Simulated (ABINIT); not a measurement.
# Electron bands of InP

InP in the cubic space group F4̄3m, with a = 5.869 Å. These bands were taken from an LDA calculation by ABINIT (a plane-wave cutoff of 898 eV). Dots are the computed points. Zero is the top of the valence band.

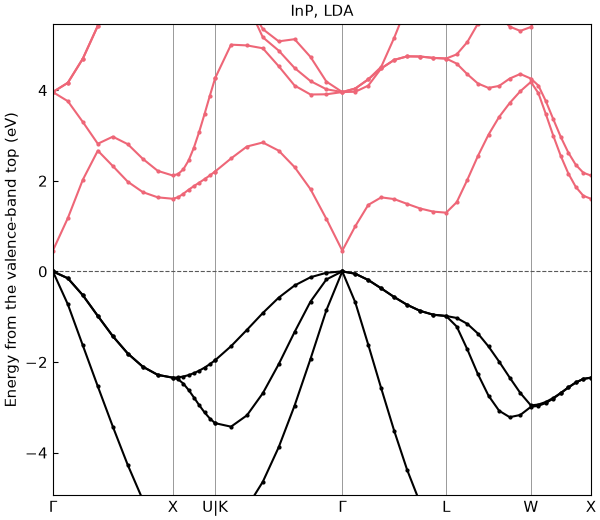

Both band edges lie at Γ on this path. The gap is 0.46 eV and direct on this path, to within 0.01 eV. No spin–orbit coupling is included, which for In changes the bands noticeably.

Measured cost of this study's runs, whether or not they are used above (ABINIT, LDA, InP, 2 atoms, cutoff 33 Ha), all on 4 MPI ranks of Arm Neoverse V1, shared host:

| run | k-mesh | wall time |
| --- | --- | --- |
| SCF | 6×6×6 | 14 s |
| bands | – | 18 s |

Each time is that of one step. Some steps read the files of earlier runs, which need not all be listed here.
